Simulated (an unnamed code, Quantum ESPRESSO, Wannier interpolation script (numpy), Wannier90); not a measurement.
# GaFe3: Hall response at cheaper and tighter settings, part 3 of 3

Cheaper and tighter settings are run for GaFe3. Which results move, and what do they cost?

unnamed code; PBE, plane waves, spinors with spin–orbit coupling; Wannier interpolation.

So far. Step 8 (The state with spin–orbit coupling, the unnamed code): Against the run before, the free energy moves by -132 meV an atom. Step 9 (Overlaps and projections): The run wrote the overlaps, projections and energies for the next step.

## (10) Sums over the zone

Level of this step: Wannier interpolation of PBE plane-wave DFT on spinors with spin-orbit coupling, norm-conserving fully relativistic potentials; rigid bands, intrinsic parts; majority spin along the axis (Wannier interpolation script (numpy)).

The script again builds its own model from the overlaps and sums it.

Contents of berry.in:

```
seed = w
model = projections
fermi_energy = 17.66998
temperature = 300
threads = 8
electrons = 27
moments = -0.000 -0.000 -0.033  -0.000 -0.000 2.380  0.000 0.000 2.100  0.000 0.000 2.100
meshes = 30 30 30  65 65 65  95 95 95
reduce_mesh = true
outer_window = 7.17 64.74
frozen_window = 7.17 21.67
subspace_iterations = 15
spread_steps = 150
start = atomic
broadening = 0.05
plane = -0.0 -0.5 -0.5  0 1 0  0 0 1
plane_points = 61
node_window = 0.2
node_mesh = 10
tight_binding_limit = true
bands_file = bands.tsv
path = 0 0 0  0.5 0 0.5  0.625 0.25 0.625  0.375 0.375 0.75  0 0 0  0.5 0.5 0.5
check_window = 1.5
```

Run with:

```sh
$ python berry.py berry.in
```

What it wrote:

```text
Wannier interpolation of Berry-phase quantities

 bands 176, functions 62, k-points 125 (5 5 5), neighbours 8
 states in the outer window: 118 to 141; frozen: 32 to 39
 subspace: Omega_I = 38.5736 A^2 after 15 iterations; least singular value of the projections 9.03e-02; spread descent 20 steps; share on the trial orbitals 0.9895
 total spread 63.9561 A^2
   n      centre (A)                     spread (A^2)
   1    0.0000    0.0000    0.0000     1.1968
   2    0.0000    0.0000    0.0000     1.1794
   3    0.0000    0.0000    0.0000     1.2997
   4    0.0000    0.0000    0.0000     1.2945
   5    0.0000    0.0000    0.0000     1.2997
   6    0.0000    0.0000    0.0000     1.2945
[...]
sums are averaged over 16 operations of the point group (8 with time reversal)
 Fermi level of the model for 27 electrons at 300 K: 17.6472 eV (-23 meV from the typed one)

 bands on the path within 1.5 eV of the Fermi level: miss against the run's own, r.m.s. 3.1 meV, largest 55 meV (2071 levels)
 model ready after 81 s

 anomalous Hall conductivity at the Fermi level (S/cm)
   mesh            T = 0: yz          zx          xy    |  T: yz          zx          xy       seconds   points summed
   30   30   30          0.0         0.0     -1458.9  |         0.0         0.0     -1139.2      42.9     27000
   65   65   65          0.0         0.0     -1633.0  |         0.0         0.0     -1146.1      39.9     24500
   95   95   95          0.0         0.0     -1517.7  |         0.0         0.0     -1160.5     113.1     68750
 mesh 30 30 30: spin Hall z:xy x:yz y:zx    -415.7      14.6      62.9; orbital    2033.8    2036.7    1945.2; Nernst   0.000   0.000   1.084
 mesh 65 65 65: spin Hall z:xy x:yz y:zx    -414.8      15.0      60.2; orbital    2018.0    2024.6    1930.2; Nernst   0.000   0.000   1.154
 mesh 95 95 95: spin Hall z:xy x:yz y:zx    -415.5      21.2      55.3; orbital    2023.6    2029.8    1936.3; Nernst   0.000   0.000   1.104
 without the off-diagonal position elements, mesh 65 65 65, at T:         0.0         0.0     -1144.1
 largest part removed by the averaging on the shifted mesh 30 30 30 (noise of model and mesh): ahc 13, shc 22, ohc 13

 at the Fermi level, T = 300 K: states below 27.000, density of states 4.462 /eV a cell
 anomalous Nernst conductivity yz zx xy (A/(m K)):     0.000     0.000     1.104
 plasma energies xx yy zz (eV):    4.904    4.904    4.884
 spin moment of the model (muB):    0.000    0.000    6.665
 orbital moment about the atoms (muB):   0.0000   0.0000   0.2423
 spin Hall conductivity ((hbar/e) S/cm); rows current, columns field
   x         0.0        0.0        0.0
             0.0        0.0       21.2
             0.0      -55.3        0.0
   y         0.0        0.0      -21.2
             0.0        0.0        0.0
            55.3        0.0        0.0
   z         0.0     -415.5        0.0
           415.5        0.0        0.0
             0.0        0.0        0.0
 orbital (atom-centred) Hall conductivity ((hbar/e) S/cm); rows current, columns field
   x         0.0        0.0        0.0
             0.0        0.0     2029.8
             0.0    -1936.3        0.0
   y         0.0        0.0    -2029.8
             0.0        0.0        0.0
          1936.3        0.0        0.0
   z         0.0     2023.6        0.0
         -2023.6        0.0        0.0
             0.0        0.0        0.0
[...]
curvature map on 61 x 61 points: largest |Omega| x y z (A^2)      544.5      369.4      353.0

 touching points of neighbouring bands within 0.2 eV: 40 found (32 s; the search isn't exhaustive)
    k (fractional)              lower band  E-EF (eV)  Chern number
   0.3149   0.2984  -0.3867       27      -0.119 line or unresolved
   0.0117   0.3189   0.3306       26       0.095 line or unresolved
   0.3189   0.0117   0.3306       26       0.095 line or unresolved
   0.4123  -0.3052  -0.2825       26      -0.144 line or unresolved
  -0.3052   0.4123  -0.2825       26      -0.144 line or unresolved
  -0.2721  -0.3149   0.4130       26      -0.147 line or unresolved
   0.4058   0.1177  -0.4765       26      -0.157 line or unresolved
   0.1177   0.4058  -0.4765       26      -0.157 line or unresolved
   0.4037   0.0084   0.4121       29       0.085 line or unresolved
   0.0084   0.4037   0.4121       29       0.085 line or unresolved
  -0.0865  -0.3958  -0.4823       29       0.150 line or unresolved
  -0.3958  -0.0865  -0.4823       29       0.150 line or unresolved
   0.0394   0.4920  -0.4685       29      -0.052 line or unresolved
   0.4920   0.0394  -0.4685       29      -0.052 line or unresolved
  -0.0732   0.4054   0.3322       26      -0.092 line or unresolved
   0.4054  -0.0732   0.3322       26      -0.092 line or unresolved
   0.4173   0.4173   0.0000       29      -0.009 line or unresolved
  -0.1564   0.4375   0.0000       27      -0.038 line or unresolved
   0.4375  -0.1564   0.0000       27      -0.038 line or unresolved
  -0.0109  -0.0109   0.3576       26       0.101 line or unresolved
   0.4049  -0.0811   0.3238       29       0.068 line or unresolved
  -0.0811   0.4049   0.3238       29       0.068 line or unresolved
  -0.4123  -0.4123   0.0000       28      -0.007 line or unresolved
   0.0109   0.3685   0.0000       26       0.101 line or unresolved
   0.3685   0.0109   0.0000       26       0.101 line or unresolved
   0.1360  -0.3732  -0.4062       28      -0.156 line or unresolved
  -0.3732   0.1360  -0.4062       28      -0.156 line or unresolved
   0.3570  -0.0447   0.4440       29      -0.040 line or unresolved
  -0.0447   0.3570   0.4440       29      -0.040 line or unresolved
   0.4096   0.4096   0.0000       28       0.015 line or unresolved
  -0.0447  -0.4887  -0.4017       29      -0.040 line or unresolved
  -0.4887  -0.0447  -0.4017       29      -0.040 line or unresolved
   0.3085   0.3045  -0.3870       27      -0.117 line or unresolved
   0.4329   0.1732   0.0000       26      -0.038 line or unresolved
   0.1732   0.4329   0.0000       26      -0.038 line or unresolved
   0.2346   0.2346  -0.2073       27      -0.019 line or unresolved
  -0.3407  -0.0154  -0.3562       26       0.043 line or unresolved
  -0.0154  -0.3407  -0.3562       26       0.043 line or unresolved
   0.4375   0.4375  -0.4061       27      -0.038 line or unresolved
  -0.1070   0.4331   0.3262       27      -0.171 line or unresolved

 done after 369 s
```

The job ended after 6.2 min (8 threads of Arm Neoverse V1, shared host; peak memory 2.3 GiB).

Counting electrons on the dense mesh moves the Fermi energy by -23 meV from the typed one; the mesh and smearing of the self-consistent run and the miss of the model all enter. All sums of the script use the moved value.

The model follows the run's bands within 1.5 eV of the Fermi energy to 3.1 meV r.m.s. and 55 meV at worst, inside the 50 and 400 meV that were set as limits.

On the meshes from coarse to fine the Hall conductivity along the spin axis at 300 K reads -1139, -1146 and -1161 S/cm. The last step changes it by about 1 %, so at the Fermi energy the sum has settled for this model.

On the meshes from coarse to fine the spin Hall component z:xy at 300 K reads -416, -415 and -416 (hbar/e) S/cm. The last step changes it by under 1 %, so at the Fermi energy the sum has settled for this model.

## (11) Side by side

```csv
run,Hall conductivity along the spin axis (S/cm),spin Hall conductivity ((hbar/e) S/cm),"miss along the path near the Fermi energy, r.m.s. (eV)"
"860 eV, SCF 5×5×5, Wannier 4×4×4",-1093,-417,0.00856
"980 eV, SCF 6×6×6, Wannier 4×4×4",-1123,-415,0.00904
"1220 eV, SCF 8×8×8, Wannier 5×5×5",-1160,-416,0.00308
```

The runs together. The anomalous Hall conductivity by shift of the Fermi energy, zero at the neutral filling:

```csv
shift of the Fermi energy (eV),"860 eV, SCF 5×5×5, Wannier 4×4×4 (S/cm)","980 eV, SCF 6×6×6, Wannier 4×4×4 (S/cm)","1220 eV, SCF 8×8×8, Wannier 5×5×5 (S/cm)"
-1.4,-159,-192,-144
-1.2,-230,-328,-307
-1.0,-109,-142,-150
-0.8,-605,-782,-794
-0.6,-1364,-1076,-1068
-0.4,-768,-769,-772
-0.2,-267,-155,-125
0.0,-1093,-1123,-1160
0.2,-443,-453,-435
0.4,-283,-268,-275
0.6,-70.6,-39.0,-60.5
0.8,-38.9,-30.9,-24.8
1.0,-49.7,-50,-66.4
1.2,-0.900,-31.5,-29.0
1.4,807,656,630
```

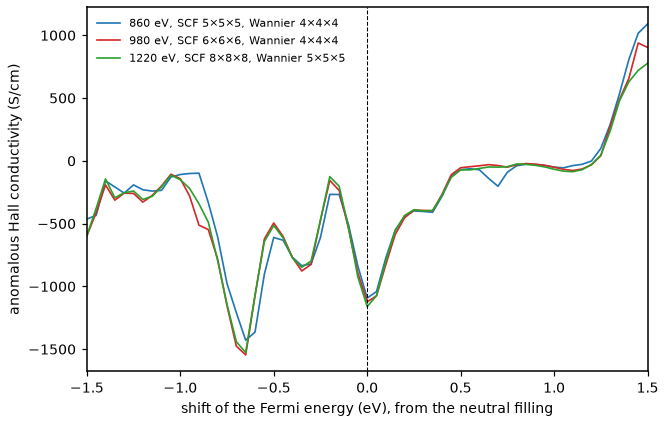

Anomalous Hall conductivity against shift of the Fermi energy.

## (12) Summary of results

```json
{
  "Hall conductivity along the spin axis, 860 eV, SCF 5×5×5, Wannier 4×4×4": "-1093 S/cm",
  "Hall conductivity along the spin axis, 980 eV, SCF 6×6×6, Wannier 4×4×4": "-1123 S/cm",
  "Hall conductivity along the spin axis, 1220 eV, SCF 8×8×8, Wannier 5×5×5": "-1160 S/cm"
}
```

In words: From the first to the last of the runs compared the Hall conductivity along the spin axis goes from -1093 to -1160 S/cm; the last two runs differ by about 37, less than the last mesh step of their own sums (77), so at the Fermi energy no effect of these settings is shown. The key l_leaves_out is set in some of the runs alone, so the orbital Hall values in their logs rest on different operators. The spin Hall value goes -417 → -415 → -416. Some of the Wannier steps also ran the program's own minimisation, which isn't used in the sums. Even the last cutoff lies under the one recommended for the potentials. The net moment goes 6.48 → 6.61 → 6.62 μB, and the miss along the path 8.6 → 9.0 → 3.1 meV. Only the intrinsic part is computed; wherever there are carriers, scattering adds side-jump and skew parts of either sign. The typed magnetic state was kept.

Computed beside measured (sizes) at 200 K:

```csv
run,computed (A/(m K)),measured,ratio
"860 eV, SCF 5×5×5, Wannier 4×4×4",1.42,5.2,0.27
"980 eV, SCF 6×6×6, Wannier 4×4×4",1.11,5.2,0.21
"1220 eV, SCF 8×8×8, Wannier 5×5×5",0.818,5.2,0.16
```

How well it matches: The last run gives 0.16 of the measured value, a clear miss. The computed Nernst values are in doubt, as told above, and sizes hide their signs. Measured values hold side-jump and skew-scattering parts, disorder and temperature, and differ between samples; the intrinsic part is sensitive to where the functional puts states near the Fermi energy.

[Logs and program files are shortened in this print: banners, set-up blocks, solver, clock and traceback lines can be left out without a mark of their own.]

[Logs are printed without paths, hosts, clocks, repeated set-up lines and the standing remarks that a program may print on its own settings, such as how far it seeks lower states.]

[Hosts, paths, dates, database ids (printed as entryN), source tags and the programs' standing remarks are cut or masked in the printed files.]

[Where a cell is said to come from a database of computed structures, the database is the Materials Project.]

[Lattice constants of own cells that a recipe calls measured were typed without a cited source.]

[This study's Quantum ESPRESSO runs used version 7.5.]
